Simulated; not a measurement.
# HfN: thermal expansion from first principles

HfN in the cubic space group Fm3̄m, with a = 4.468 Å. Computed with LDA phonons from the program in the quasi-harmonic approximation.

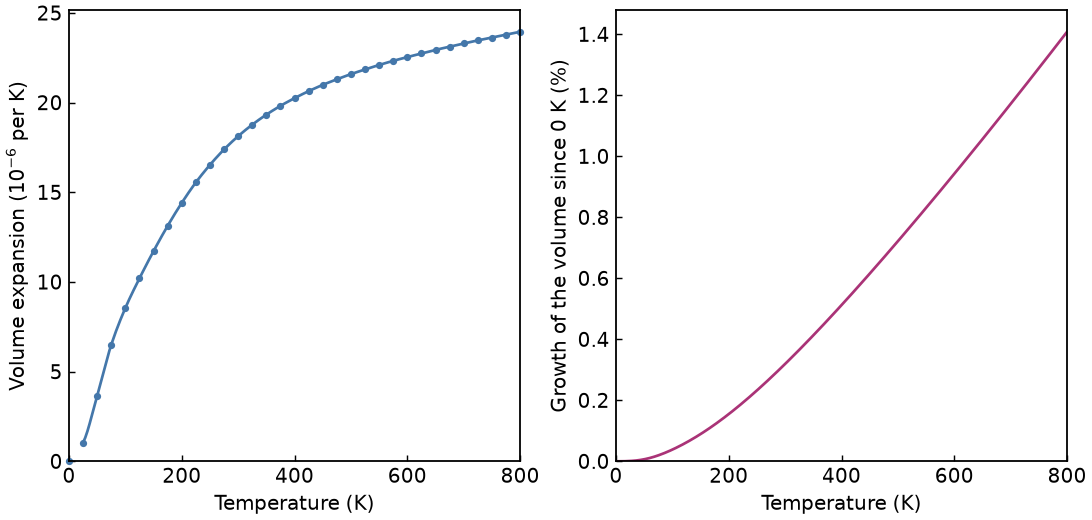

At 300 K the volume grows by 18.1 × 10⁻⁶ per kelvin, which is 6.0 × 10⁻⁶ for a length. From 0 to 800 K the volume grows by 1.41 % in all. The quasi-harmonic approximation behind this lets the phonons depend on the volume and on nothing else, which fails near melting.

The run (DFPT phonons, LDA, HfN, 2 atoms, k-mesh 16×16×16, cutoff 420 eV, q-mesh 4×4×4) took 3.7 min on 8 threads of Arm Neoverse V2, shared host.
